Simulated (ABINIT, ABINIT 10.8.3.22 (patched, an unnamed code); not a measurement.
# Converging GW for MgO (Fm-3m) in ABINIT

Wanted: a converged G0W0 gap of MgO (Fm-3m), or an estimate of the limit.

Program: ABINIT 10.8.3.22 (patched build). Level of theory: PBE and many-body steps on it, plane waves. Results are calculated unless marked as measured.

## (1) Set-up

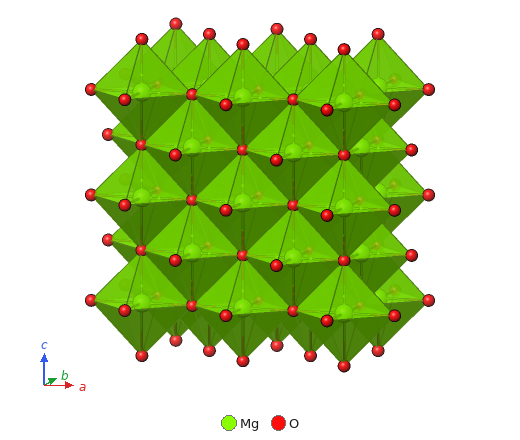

The cell as given, slightly off an axis (magnesium green, oxygen red). 2×1×2 cells are drawn. This picture shows the conventional cell, with its axes. Some periodic images of atoms are drawn too.

The cell and positions are those that the Materials Project relaxed with its own functionals (PBE, PBE+U or r2SCAN), kept fixed.

## (2) Empty states on the mesh, 4×4×4 mesh, 69 bands

This step: ABINIT 10.8.3.22 (patched build); DFT, PBE, plane waves, norm-conserving pseudopotentials.

The sums over transitions need many empty states on a uniform mesh; this step solves for them.

run.abi reads:

```
acell 3*1.0 Angstrom
rprim 
  -0.000000000000 2.097001392700 2.097001392700
  2.097001392700 -0.000000000000 2.097001392700
  2.097001392700 2.097001392700 -0.000000000000
ntypat 2
znucl 12 8
natom 2
typat 1 2
xred 
  0.000000000000 0.000000000000 0.000000000000
  0.500000000000 0.500000000000 0.500000000000
pp_dirpath "pseudos"
pseudos "Mg.upf, O.upf"
ecut 38
ngkpt 4 4 4
nshiftk 1
shiftk 0 0 0
kptopt 1
chksymbreak 0
iscf -2
irdden 1
istwfk *1
nband 69
nbdbuf 6
tolwfr 1e-09
nstep 60
prtvol 0
indata_prefix "in"
outdata_prefix "out"
tmpdata_prefix "tmp"
```

Command:

```sh
> abinit run.abi > log
```

Numbers of over 12 decimals in the logs are rounded to 6 here.

The log of the run:

```text
.Version 10.8.3.22 of ABINIT. v10.8.2 released Aug 2026.

 Symmetries : space group Fm -3 m (#225); Bravais cF (face-center cubic)
[... echo of the input left out ...]
== DATASET  1 ==================================================================
-   mpi_nproc: 1, omp_nthreads: -1 (-1 if OMP is not activated)

--- !DatasetInfo
iteration_state: {dtset: 1, }
dimensions: {natom: 2, nkpt: 8, mband: 69, nsppol: 1, nspinor: 1, nspden: 1, mpw: 1411, }
cutoff_energies: {ecut:  38.0, pawecutdg:  -1.0, }
[...]
3.26891    3.36078    3.36078    3.36078    3.39551    3.39551    3.40039    3.40039
   3.40039    3.45088    3.46931    3.74112    3.74112    3.74112    4.29325    4.29325
   4.29325    4.36236    4.36236    4.51767    5.06734
 prteigrs : prtvol=0 or 1, do not print more k-points.

== END DATASET(S) ==============================================================
================================================================================

 -outvars: echo values of variables after computation  --------
            nband          69
             nkpt           8
          spgroup         225
 [... the other variables as echoed above ...]

 Calculation completed.
```

Wall time 13 s (1 MPI rank of Arm Neoverse V1, shared host); peak memory 0.07 GiB.

Numbers from this step:

- gap: 4.895 eV
- k of the valence top: 0, 0, 0
- k of the conduction bottom: 0, 0, 0
- least direct gap: 4.895 eV
- k points computed: 8
- lowest point of the top converged band, above the valence top: 106.6488 eV

On this mesh the gap is 4.895 eV.

The density comes from a self-consistent run that is not shown.

## (3) Screening, 4×4×4 mesh, 16 bands, screening to 76.2 eV

The RPA dielectric matrix is built and inverted for each q.

This step: RPA screening on PBE, plane waves, norm-conserving pseudopotentials.

Edit run.abi of step 2 so:

```diff
@@ -20,10 +20,11 @@
 chksymbreak 0
-iscf -2
-irdden 1
 istwfk *1
-nband 69
-nbdbuf 6
-tolwfr 1e-09
-nstep 60
-prtvol 0
+occopt 1
+irdwfk 1
+optdriver 3
+nband 16
+ecuteps 2.8
+inclvkb 2
+awtr 1
+symchi 1
 indata_prefix "in"
```

Command:

```sh
> abinit run.abi > log
```

The log of the run:

```text
.Version 10.8.3.22 of ABINIT. v10.8.2 released Aug 2026.

 Symmetries : space group Fm -3 m (#225); Bravais cF (face-center cubic)
[... echo of the input left out ...]
== DATASET  1 ==================================================================
-   mpi_nproc: 1, omp_nthreads: -1 (-1 if OMP is not activated)

--- !DatasetInfo
iteration_state: {dtset: 1, }
dimensions: {natom: 2, nkpt: 8, mband: 16, nsppol: 1, nspinor: 1, nspden: 1, mpw: 1411, }
cutoff_energies: {ecut:  38.0, pawecutdg:  -1.0, }
electrons: {nelect:   1.60000000E+01, charge:   0.00000000E+00, occopt:   1.00000000E+00, tsmear:   1.00000000E-02, }

 SCREENING: Calculation of the susceptibility and dielectric matrices

 Based on a program developped by R.W. Godby, V. Olevano, G. Onida, and L. Reining.
 Incorporated in ABINIT by V. Olevano, G.-M. Rignanese, and M. Torrent.
.Using double precision arithmetic ; gwpc =  8

[... cell and pseudopotentials left out ...]
--------------------------------------------------------------------------------

 ==== K-mesh for the wavefunctions ====
 Number of points in the irreducible wedge :     8
[... list of points left out ...]
 Together with 48 symmetry operations and time-reversal symmetry
 yields    64 points in the full Brillouin Zone.

 ==== Q-mesh for the screening function ====
 Number of points in the irreducible wedge :     8
[... list of points left out ...]
 Together with 48 symmetry operations and time-reversal symmetry
 yields    64 points in the full Brillouin Zone.

 setmesh: FFT mesh size selected  =    20x   20x   20
          total number of points  =         8000

 vcoul_init : cutoff-mode = AUXILIARY_FUNCTION
 q-points for optical limit:   1
     1)      0.000010    0.000020    0.000030

- screening: taking advantage of time-reversal symmetry
- Maximum band index for partially occupied states nbvw = 8
- Remaining bands to be divided among processors   nbcw = 8
- Number of bands treated by each node ~8

 Number of electrons calculated from density =   16.0000; Expected =   16.0000
 average of density, n =  0.128557
 r_s =    1.2291
 omega_plasma =   34.5863 [eV]

 calculating chi0 at frequencies [eV] :
  1    0.000000E+00    0.000000E+00
  2    0.000000E+00    3.458631E+01

--------------------------------------------------------------------------------
  q-point number  1        q = ( 0.000000, 0.000000, 0.000000) [r.l.u.]
--------------------------------------------------------------------------------
[... chi0 elements left out ...]
 For q-point:  0.000010 0.000020 0.000030
  dielectric constant =   3.1794
  dielectric constant without local fields =   3.3008

  Average fulfillment of the sum rule on Im[epsilon] for q-point    1 :     12.07  [%]
[... wings left out ...]
  q-point number  2        q = ( 0.250000, 0.000000, 0.000000) [r.l.u.]
--------------------------------------------------------------------------------
[... chi0 elements left out ...]
  Average fulfillment of the sum rule on Im[epsilon] for q-point    2 :     31.12  [%]

 [... 6 further q-points ...]
```

Wall time 2.7 s (1 MPI rank); peak memory 0.09 GiB.

This step gave:

```yaml
eps_infinity_with_local_fields_on_this_mesh_along_the_program_s_q_direction: 3.179
the_same_without_local_fields: 3.301
plasma_frequency: 34.59 eV
plane_waves_in_the_screening_matrix: 27
```

Local fields lower ε∞ by 4 %. On a Γ-centred mesh this coarse the value itself is usually too large, while a short band sum pulls it down.

## (4) 16 bands, 76.2 eV

The self-energy is evaluated for the states that the input lists, and the levels follow from it, in one-shot runs by the linearised quasiparticle equation.

This step: G0W0 on PBE, plane waves, norm-conserving pseudopotentials.

Edit run.abi of step 3 so:

```diff
@@ -23,8 +23,15 @@
 irdwfk 1
-optdriver 3
+optdriver 4
 nband 16
+gwcalctyp 0
+ecutsigx 38
+symsigma 1
+nkptgw 1
+kptgw 
+  0.0000000000 0.0000000000 0.0000000000
+bdgw 
+  6 12
 ecuteps 2.8
-inclvkb 2
-awtr 1
-symchi 1
+irdscr 1
+ppmodel 1
 indata_prefix "in"
```

Command:

```sh
> abinit run.abi > log
```

The log of the run:

```text
.Version 10.8.3.22 of ABINIT. v10.8.2 released Aug 2026.

 Symmetries : space group Fm -3 m (#225); Bravais cF (face-center cubic)
[... echo of the input left out ...]
== DATASET  1 ==================================================================
-   mpi_nproc: 1, omp_nthreads: -1 (-1 if OMP is not activated)

--- !DatasetInfo
iteration_state: {dtset: 1, }
dimensions: {natom: 2, nkpt: 8, mband: 16, nsppol: 1, nspinor: 1, nspden: 1, mpw: 1411, }
cutoff_energies: {ecut:  38.0, pawecutdg:  -1.0, }
electrons: {nelect:   1.60000000E+01, charge:   0.00000000E+00, occopt:   1.00000000E+00, tsmear:   1.00000000E-02, }

 SIGMA: Calculation of the GW corrections

 Based on a program developped by R.W. Godby, V. Olevano, G. Onida, and L. Reining.
 Incorporated in ABINIT by V. Olevano, G.-M. Rignanese, and M. Torrent.
.Using double precision arithmetic ; gwpc =  8

[... cell and pseudopotentials left out ...]
--------------------------------------------------------------------------------

 ==== K-mesh for the wavefunctions ====
 Number of points in the irreducible wedge :     8
[... list of points left out ...]
 Together with 48 symmetry operations and time-reversal symmetry
 yields    64 points in the full Brillouin Zone.

 ==== Q-mesh for screening function ====
 Number of points in the irreducible wedge :     8
[... list of points left out ...]
 Together with 48 symmetry operations and time-reversal symmetry
 yields    64 points in the full Brillouin Zone.

 vcoul_init : cutoff-mode = AUXILIARY_FUNCTION
 q-points for optical limit:   1
     1)      0.000010    0.000020    0.000030
 setmesh: FFT mesh size selected  =    32x   32x   32
          total number of points  =        32768

 Number of electrons calculated from density =   16.0000; Expected =   16.0000
 average of density, n =  0.128557
 r_s =    1.2291
 omega_plasma =   34.5863 [eV]

 === KS Band Gaps ===
  >>>> For spin  1
   Minimum direct gap =   4.8948 [eV], located at k-point      :   0.0000  0.0000  0.0000
   Fundamental gap    =   4.8948 [eV], Top of valence bands at :   0.0000  0.0000  0.0000
                                       Bottom of conduction at :   0.0000  0.0000  0.0000
 SIGMA fundamental parameters:
 PLASMON POLE MODEL  1
 number of plane-waves for SigmaX                 1411
 number of plane-waves for SigmaC and W             27
 number of plane-waves for wavefunctions          1411
 number of bands                                    16
 number of independent spin polarizations            1
 number of spinorial components                      1
 number of k-points in IBZ                           8
 number of q-points in IBZ                           8
 number of symmetry operations                      48
 number of k-points in BZ                           64
 number of q-points in BZ                           64
 number of frequencies for dSigma/dE                 9
 frequency step for dSigma/dE [eV]                0.25
 number of omega for Sigma on real axis              0
 max omega for Sigma on real axis  [eV]           0.00
 zcut for avoiding poles [eV]                     0.10

 EPSILON^-1 parameters (SCR file):
 dimension of the eps^-1 matrix on file             27
 dimension of the eps^-1 matrix used                27
 number of plane-waves for wavefunctions          1411
 number of bands                                    16
 number of q-points in IBZ                           8
 number of frequencies                               2
 number of real frequencies                          1
 number of imag frequencies                          1

 matrix elements of self-energy operator (all in [eV])

 Perturbative Calculation

--- !SelfEnergy_ee
iteration_state: {dtset: 1, }
kpoint     : [   0.000,    0.000,    0.000, ]
spin       : 1
KS_gap     :    4.895
QP_gap     :    7.070
Delta_QP_KS:    2.175
data: !SigmaeeData |
     Band     E0 <VxcDFT>   SigX SigC(E0)      Z dSigC/dE  Sig(E)    E-E0       E
        6   4.841 -20.158 -25.612   4.694   0.811  -0.233 -20.774  -0.616   4.224
        7   4.841 -20.158 -25.612   4.694   0.811  -0.233 -20.774  -0.616   4.224
        8   4.841 -20.158 -25.612   4.694   0.811  -0.233 -20.774  -0.616   4.224
        9   9.736 -13.556  -8.781  -2.962   0.859  -0.164 -11.997   1.559  11.295
       10  20.877  -9.636  -3.703  -3.277   0.868  -0.152  -7.331   2.306  23.183
       11  20.877  -9.636  -3.703  -3.277   0.868  -0.152  -7.331   2.306  23.183
       12  20.877  -9.636  -3.703  -3.277   0.868  -0.152  -7.331   2.306  23.183

== END DATASET(S) ==============================================================
================================================================================

 -outvars: echo values of variables after computation  --------
           etotal      0.0000000000E+00
            nband          16
             nkpt           8
          spgroup         225
 [... the other variables as echoed above ...]

 Calculation completed.
```

The job ended after 1.9 s (1 MPI rank; peak memory 0.11 GiB).

Numbers from this step:

- G0W0 gap on the points computed: 7.071 eV
- starting gap on the mesh: 4.895 eV
- k of the valence top: 0, 0, 0
- k of the conduction bottom: 0, 0, 0
- Z at the valence top: 0.811
- Z at the conduction bottom: 0.859
- least direct G0W0 gap on the computed points: 7.071 eV

The gap on the mesh goes from 4.89 eV to 7.07 eV, a correction of +2.18 eV.

## (5) Screening, 4×4×4 mesh, 30 bands, screening to 141.5 eV

This step: RPA screening on PBE, plane waves, norm-conserving pseudopotentials.

Edit run.abi of step 4 so:

```diff
@@ -23,15 +23,8 @@
 irdwfk 1
-optdriver 4
-nband 16
-gwcalctyp 0
-ecutsigx 38
-symsigma 1
-nkptgw 1
-kptgw 
-  0.0000000000 0.0000000000 0.0000000000
-bdgw 
-  6 12
-ecuteps 2.8
-irdscr 1
-ppmodel 1
+optdriver 3
+nband 30
+ecuteps 5.2
+inclvkb 2
+awtr 1
+symchi 1
 indata_prefix "in"
```

Command:

```sh
> abinit run.abi > log
```

The log of the run:

```text
.Version 10.8.3.22 of ABINIT. v10.8.2 released Aug 2026.

 Symmetries : space group Fm -3 m (#225); Bravais cF (face-center cubic)
[... echo of the input left out ...]
== DATASET  1 ==================================================================
-   mpi_nproc: 1, omp_nthreads: -1 (-1 if OMP is not activated)

--- !DatasetInfo
iteration_state: {dtset: 1, }
dimensions: {natom: 2, nkpt: 8, mband: 30, nsppol: 1, nspinor: 1, nspden: 1, mpw: 1411, }
cutoff_energies: {ecut:  38.0, pawecutdg:  -1.0, }
electrons: {nelect:   1.60000000E+01, charge:   0.00000000E+00, occopt:   1.00000000E+00, tsmear:   1.00000000E-02, }

 SCREENING: Calculation of the susceptibility and dielectric matrices

 Based on a program developped by R.W. Godby, V. Olevano, G. Onida, and L. Reining.
 Incorporated in ABINIT by V. Olevano, G.-M. Rignanese, and M. Torrent.
.Using double precision arithmetic ; gwpc =  8

[... cell and pseudopotentials left out ...]
--------------------------------------------------------------------------------

 ==== K-mesh for the wavefunctions ====
 Number of points in the irreducible wedge :     8
[... list of points left out ...]
 Together with 48 symmetry operations and time-reversal symmetry
 yields    64 points in the full Brillouin Zone.

 ==== Q-mesh for the screening function ====
 Number of points in the irreducible wedge :     8
[... list of points left out ...]
 Together with 48 symmetry operations and time-reversal symmetry
 yields    64 points in the full Brillouin Zone.

 setmesh: FFT mesh size selected  =    24x   24x   24
          total number of points  =        13824

 vcoul_init : cutoff-mode = AUXILIARY_FUNCTION
 q-points for optical limit:   1
     1)      0.000010    0.000020    0.000030

- screening: taking advantage of time-reversal symmetry
- Maximum band index for partially occupied states nbvw = 8
- Remaining bands to be divided among processors   nbcw = 22
- Number of bands treated by each node ~22

 Number of electrons calculated from density =   16.0000; Expected =   16.0000
 average of density, n =  0.128557
 r_s =    1.2291
 omega_plasma =   34.5863 [eV]

 calculating chi0 at frequencies [eV] :
  1    0.000000E+00    0.000000E+00
  2    0.000000E+00    3.458631E+01

--------------------------------------------------------------------------------
  q-point number  1        q = ( 0.000000, 0.000000, 0.000000) [r.l.u.]
--------------------------------------------------------------------------------
[... chi0 elements left out ...]
 For q-point:  0.000010 0.000020 0.000030
  dielectric constant =   3.1841
  dielectric constant without local fields =   3.3875

  Average fulfillment of the sum rule on Im[epsilon] for q-point    1 :     32.12  [%]
[... wings left out ...]
  q-point number  2        q = ( 0.250000, 0.000000, 0.000000) [r.l.u.]
--------------------------------------------------------------------------------
[... chi0 elements left out ...]
  Average fulfillment of the sum rule on Im[epsilon] for q-point    2 :     50.68  [%]

 [... 6 further q-points ...]
```

It took 7 s on 1 MPI rank; peak memory 0.12 GiB.

This step gave:

| Quantity | Value |
| --- | --- |
| ε∞ with local fields, on this mesh, along the program's q direction | 3.184 |
| the same without local fields | 3.388 |
| plasma frequency | 34.59 eV |
| plane waves in the screening matrix | 65 |

[end of part 1 of 2]

[Paths, hosts, dates, memory and timing lines, banners, echoed tables and standing remarks are left out of the program output.]

[Logs are printed without paths, hosts, clocks, repeated set-up lines and the standing remarks that a program may print on its own settings, such as how far it seeks lower states.]

[Runs of the session that timed out or met a known fault of the program may be left out.]

[Hosts, paths, dates, database ids (printed as entryN), source tags and the programs' standing remarks are cut or masked in the printed files.]

[G0W0 gaps are taken among the corrected bands and points alone; a level outside them can change the order at an edge.]

[Where the unnamed code stands beside ABINIT at settings called matched, ABINIT's density can come from a denser mesh and the files from another edition; pairs whose starting gaps differed by over 0.03 eV were left out, so agreement reads better than it is.]
